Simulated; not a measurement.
**AlH₄ (doublet): correlated methods under varied settings at distance H2–H3 = 2.562 Å**

What do other methods and options give for AlH₄ (doublet) at this geometry, and how long do they take?

Method: the settings change from run to run; program: unnamed code, Gaussian basis.

27 further runs of the same task are left out: 8 for a known fault of the program, 4 for a mislabelled method, 10 that didn't finish, 5 set aside as unsound or not needed.

## 1. What is computed

The geometry derives from a PBE0/def2-TZVP stationary point (not a proven minimum). One bond is set to the value named and the two fragments are kept rigid.

5 atoms, charge 0, spin multiplicity 2.

Atoms are counted from 1 here; the program's logs count them from 0.

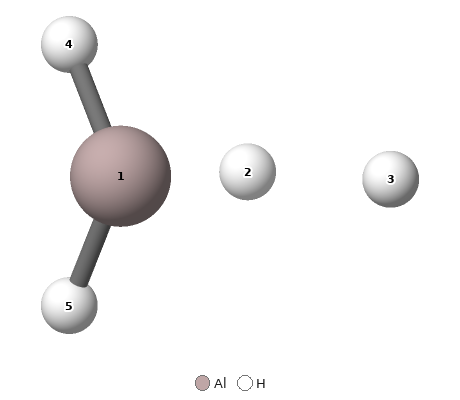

The geometry (aluminium light grey, hydrogen white); atoms are numbered from 1 in the order of the file.

Coordinates:

```xyz
5
AlH4
Al   -0.0016    0.0010   -0.1305
H     0.5070    0.0026    1.9880
H    -2.0528   -0.0332    1.8898
H     0.7916    1.3841   -0.1866
H     0.7959   -1.3793   -0.1971
```

## 2. CASSCF(1,8)/6-31G

in.yaml reads:

```yaml
crystal:
  periodic: [false, false, false]
  atoms:
    - {symbol: Al, position_ang: [-0.001559, 0.000962, -0.130531]}
    - {symbol: H, position_ang: [0.507030, 0.002617, 1.988009]}
    - {symbol: H, position_ang: [-2.052836, -0.033178, 1.889788]}
    - {symbol: H, position_ang: [0.791609, 1.384125, -0.186560]}
    - {symbol: H, position_ang: [0.795920, -1.379314, -0.197053]}
basis:
  gaussian: {orbitals: 6-31G}
magnetization: {spin_polarized: false, initial_magnetization: 1}
correlation: {active_space: {window: {electrons: 1, orbitals: 8}}}
scf: {lower_state_search: off}
output: {forces: true}
```

On the command line:

```
$ dft run in.yaml --threads 1 --pin off --events-out ev --progress --plain --max-ram 2393MiB
```

Standard output:

```text
Functional definition: HF
  name "HF"
  cite "Fock, Z. Phys. 61, 126 (1930) doi:10.1007/BF01340294"
  parent pbe
  exchange = exact_x
  correlation = 0
these checks for a lower state are left out or cut short: stability, starts, cluster_reference, orbital_swaps, neighbouring_geometries, increment
267 factors; integrals over basis functions are off by at most 1.5e-4 eV
mean field evaluation 1: about -6637.6869 eV, gradient 7.8e0 eV
mean field evaluation 2: about -6637.6887 eV, gradient 7.8e0 eV
mean field evaluation 4: about -6638.3963 eV, gradient 2.2e0 eV
mean field evaluation 8: about -6638.4793 eV, gradient 1.6e0 eV
mean field evaluation 16: about -6638.7265 eV, gradient 1.2e-6 eV
mean field -6638.72652283 eV, -243.9686998234 hartree, gradient 1.3e-6 eV, S^2 0.750000; 0 other end points of the search recorded, 0 dependent functions left out
reference -6638.72652283 eV, -243.9686998234 hartree; 9, 8 occupied and 12, 13 virtual orbitals, 267 factors
state -6638.72652283 eV, -243.9686998234 hartree
the calculation of the forces begins
Total energy: -6638.72652283 eV, -243.9686998234 hartree
Atom 0 at    -0.001559     0.000962    -0.130531 Å, force     3.314707     0.005077     4.430389 eV/Å
Atom 1 at     0.507030     0.002617     1.988009 Å, force    -1.275494    -0.011425    -2.001865 eV/Å
Atom 2 at    -2.052836    -0.033178     1.889788 Å, force    -0.112670    -0.000909    -0.048409 eV/Å
Atom 3 at     0.791609     1.384125    -0.186560 Å, force    -0.962960     0.469574    -1.196028 eV/Å
Atom 4 at     0.795920    -1.379314    -0.197053 Å, force    -0.963584    -0.462317    -1.184086 eV/Å
Dipole moment:    -0.673714    -0.000388    -0.848240 e Å
Checks for a lower state left out: stability, starts, cluster_reference, orbital_swaps, neighbouring_geometries, increment
```

Wall time 0.18 s (1 thread of Arm Neoverse V1, shared host).

From the report: 8 determinants; active occupations 1.00, 0.00, 0.00, 0.00, 0.00, 0.00, 0.00, 0.00. With so small a space the active step adds no correlation: the energy is the mean field's.

## 3. CASCI(1,6)/6-31G

in.yaml: that of step 2 with these lines changed.

```diff
@@ -11,4 +11,3 @@
 magnetization: {spin_polarized: false, initial_magnetization: 1}
-correlation: {active_space: {window: {electrons: 1, orbitals: 8}}}
-scf: {lower_state_search: off}
+correlation: {active_space: {window: {electrons: 1, orbitals: 6}, fixed_orbitals: true, states: [{multiplicity: 2, weights: [1, 0.5, 1, 0.5]}]}}
 output: {forces: true}
```

Launched as before.

Standard output, cut to the lines that bear on the results:

```text
Functional definition: HF
  name "HF"
  cite "Fock, Z. Phys. 61, 126 (1930) doi:10.1007/BF01340294"
  parent pbe
[...]
461 factors; integrals over basis functions are off by at most 8.6e-8 eV
[...]
mean field -6638.72663361 eV, -243.9687038947 hartree, gradient 1.3e-6 eV, S^2 0.750000; 1 other end points of the search recorded, 0 dependent functions left out
reference -6638.72663361 eV, -243.9687038947 hartree; 9, 8 occupied and 12, 13 virtual orbitals, 461 factors
state -6638.72663361 eV, -243.9687038947 hartree
state -6631.71702627 eV, -243.7111055763 hartree
state -6627.61310482 eV, -243.5602892447 hartree
state -6626.38946403 eV, -243.5153212751 hartree
[...]
Total energy: -6631.79766120 eV, -243.7140688550 hartree
Atom 0 at    -0.001559     0.000962    -0.130531 Å, force     1.648636    -0.001715     1.723541 eV/Å
Atom 1 at     0.507030     0.002617     1.988009 Å, force    -2.481330    -0.029340    -0.056720 eV/Å
Atom 2 at    -2.052836    -0.033178     1.889788 Å, force     2.003307     0.029153    -0.076147 eV/Å
Atom 3 at     0.791609     1.384125    -0.186560 Å, force    -0.585496     0.348952    -0.795313 eV/Å
Atom 4 at     0.795920    -1.379314    -0.197053 Å, force    -0.585117    -0.347050    -0.795361 eV/Å
Dipole moment:    -1.298421    -0.014322     0.297685 e Å
```

It took 0.36 s on 1 thread of Arm Neoverse V1, shared host.

From the report: 6 determinants; active occupations (of the averaged states) 0.33, 0.33, 0.17, 0.17, 0.00, 0.00.

## 4. CCSDT(Q) on ROHF/6-31G

in.yaml: that of step 3 with these lines changed.

```diff
@@ -11,3 +11,2 @@
 magnetization: {spin_polarized: false, initial_magnetization: 1}
-correlation: {active_space: {window: {electrons: 1, orbitals: 6}, fixed_orbitals: true, states: [{multiplicity: 2, weights: [1, 0.5, 1, 0.5]}]}}
-output: {forces: true}
+correlation: {method: ccsdt_q, electrons: valence}
```

Same command.

Standard output, cut to the lines that bear on the results:

```text
Functional definition: HF
  name "HF"
  cite "Fock, Z. Phys. 61, 126 (1930) doi:10.1007/BF01340294"
  parent pbe
[...]
461 factors; integrals over basis functions are off by at most 8.6e-8 eV
[...]
mean field -6638.72663361 eV, -243.9687038947 hartree, gradient 1.3e-6 eV, S^2 0.750000; 2 other end points of the search recorded, 0 dependent functions left out
[...]
determinant -6638.72663361 eV, -243.9687038947 hartree, with singles and doubles -6641.05394731 eV, -244.0542310955 hartree
determinant -6638.28913613 eV, -243.9526261588 hartree, with singles and doubles -6641.02911313 eV, -244.0533184563 hartree
determinant -6638.13782596 eV, -243.9470656127 hartree, with singles and doubles -6641.08414151 eV, -244.0553407119 hartree
determinant -6638.72663361 eV, -243.9687038947 hartree, with singles and doubles -6641.09233764 eV, -244.0556419141 hartree
[...]
determinant -6638.13782596 eV, -243.9470656127 hartree, with singles and doubles -6641.08561446 eV, -244.0553948420 hartree
[...]
determinant -6637.46766585 eV, -243.9224376828 hartree, with singles and doubles -6641.07932777 eV, -244.0551638105 hartree
determinant -6637.46766585 eV, -243.9224376828 hartree, with singles and doubles -6641.09414425 eV, -244.0557083058 hartree
unrestricted determinant -6639.28720070 eV, -243.9893043552 hartree, S^2 1.4282
5 core orbitals not correlated: weight in the atoms' cores, before any rotation towards them, 1.000 or more for the frozen orbitals, at most 0.000 for the correlated occupied ones
reference -6638.13782596 eV, -243.9470656128 hartree; 4, 3 occupied and 12, 13 virtual orbitals, 461 factors
second order -1.62700922 eV of doubles, -0.19737992 eV of singles
cycle   1  -2.42584025 eV  change   -5.9e-1 eV  update   1.1e-1
[...]
cycle  28  -3.10106855 eV  change   -6.0e-7 eV  update   4.6e-7
perturbative correction -0.00297015 eV, -0.0001091512 hartree
Total energy: -6641.24186467 eV, -244.0611369311 hartree
```

Run time: 2 s. Hardware: 1 thread of Arm Neoverse V1, shared host.

From the report: correlation -3.1040 eV; T1 0.061; largest double amplitude 0.29.

## 5. MP2 on UHF/6-31G

in.yaml: that of step 4 with these lines changed.

```diff
@@ -10,3 +10,4 @@
   gaussian: {orbitals: 6-31G}
-magnetization: {spin_polarized: false, initial_magnetization: 1}
-correlation: {method: ccsdt_q, electrons: valence}
+magnetization: {spin_polarized: true, initial_magnetization: 1}
+hamiltonian: {pseudopotentials: {relativity: none}}
+correlation: {method: mp2, electrons: valence}
```

The command is unchanged.

Standard output:

```text
Functional definition: HF
  name "HF"
  cite "Fock, Z. Phys. 61, 126 (1930) doi:10.1007/BF01340294"
  parent pbe
  exchange = exact_x
  correlation = 0
267 factors; integrals over basis functions are off by at most 1.5e-4 eV
mean field evaluation 1: about -6637.7670 eV, gradient 6.5e0 eV
mean field evaluation 2: about -6637.7689 eV, gradient 6.5e0 eV
mean field evaluation 4: about -6638.8210 eV, gradient 1.9e0 eV
mean field evaluation 8: about -6639.2403 eV, gradient 4.2e-1 eV
mean field evaluation 16: about -6639.2871 eV, gradient 9.6e-5 eV
mean field evaluation 32: about -6639.2361 eV, gradient 3.2e-1 eV
mean field -6639.28707056 eV, -243.9892995727 hartree, gradient 2.7e-6 eV, S^2 1.428195; 8 other end points of the search recorded, 0 dependent functions left out
5 core orbitals not correlated: weight in the atoms' cores, before any rotation towards them, 1.000 or more for the frozen orbitals, at most 0.000 for the correlated occupied ones
reference -6639.28707056 eV, -243.9892995727 hartree; 4, 3 occupied and 12, 13 virtual orbitals, 267 factors
second order -0.95573446 eV of doubles, -0.00000000 eV of singles
Total energy: -6640.24280502 eV, -244.0244221661 hartree
```

Run time: 0.21 s. Hardware: 1 thread of Arm Neoverse V1, shared host.

From the report: ⟨S²⟩ of the determinant 1.428 (pure doublet: 0.75). The determinant is far from a pure spin state, so its energy mixes those of several spin states (harmless only where they are near-degenerate, as at dissociation).

## 6. CCSD on ROHF/6-31G

in.yaml: that of step 5 with these lines changed.

```diff
@@ -10,4 +10,3 @@
   gaussian: {orbitals: 6-31G}
-magnetization: {spin_polarized: true, initial_magnetization: 1}
-hamiltonian: {pseudopotentials: {relativity: none}}
-correlation: {method: mp2, electrons: valence}
+magnetization: {spin_polarized: false, initial_magnetization: 1}
+correlation: {method: ccsd, electrons: all}
```

Same command.

Standard output, cut to the lines that bear on the results:

```text
Functional definition: HF
  name "HF"
  cite "Fock, Z. Phys. 61, 126 (1930) doi:10.1007/BF01340294"
  parent pbe
[...]
267 factors; integrals over basis functions are off by at most 1.5e-4 eV
[...]
mean field -6638.72652283 eV, -243.9686998234 hartree, gradient 1.3e-6 eV, S^2 0.750000; 2 other end points of the search recorded, 0 dependent functions left out
[...]
determinant -6638.72652283 eV, -243.9686998234 hartree, with singles and doubles -6641.13701588 eV, -244.0572838091 hartree
determinant -6638.28903244 eV, -243.9526223484 hartree, with singles and doubles -6641.11181644 eV, -244.0563577470 hartree
determinant -6638.13771275 eV, -243.9470614522 hartree, with singles and doubles -6641.16719894 eV, -244.0583930162 hartree
determinant -6638.72652283 eV, -243.9686998234 hartree, with singles and doubles -6641.17546027 eV, -244.0586966146 hartree
determinant -6638.28903244 eV, -243.9526223484 hartree, with singles and doubles -6641.13268735 eV, -244.0571247386 hartree
determinant -6638.13771275 eV, -243.9470614522 hartree, with singles and doubles -6641.16877267 eV, -244.0584508496 hartree
[...]
determinant -6637.46756333 eV, -243.9224339152 hartree, with singles and doubles -6641.16247276 eV, -244.0582193322 hartree
determinant -6637.46756333 eV, -243.9224339152 hartree, with singles and doubles -6641.17712238 eV, -244.0587576958 hartree
unrestricted determinant -6639.28707056 eV, -243.9892995727 hartree, S^2 1.4282
reference -6638.13771275 eV, -243.9470614522 hartree; 9, 8 occupied and 12, 13 virtual orbitals, 267 factors
second order -1.71687198 eV of doubles, -0.19738447 eV of singles
cycle   1  -3.03105750 eV  change    2.4e-6 eV  update   5.5e-6
WARN: the results are in doubt because among natural orbitals full CI differs from the method by -0.085 eV
Total energy: -6641.16877025 eV, -244.0584507607 hartree
In doubt: among natural orbitals full CI differs from the method by -0.085 eV
```

Wall time 1.4 s (1 thread of Arm Neoverse V1, shared host).

From the report: correlation -3.0311 eV; T1 0.039; largest double amplitude 0.25. Mind the lines of doubt at the end of the log.

[end of part 1 of 2]
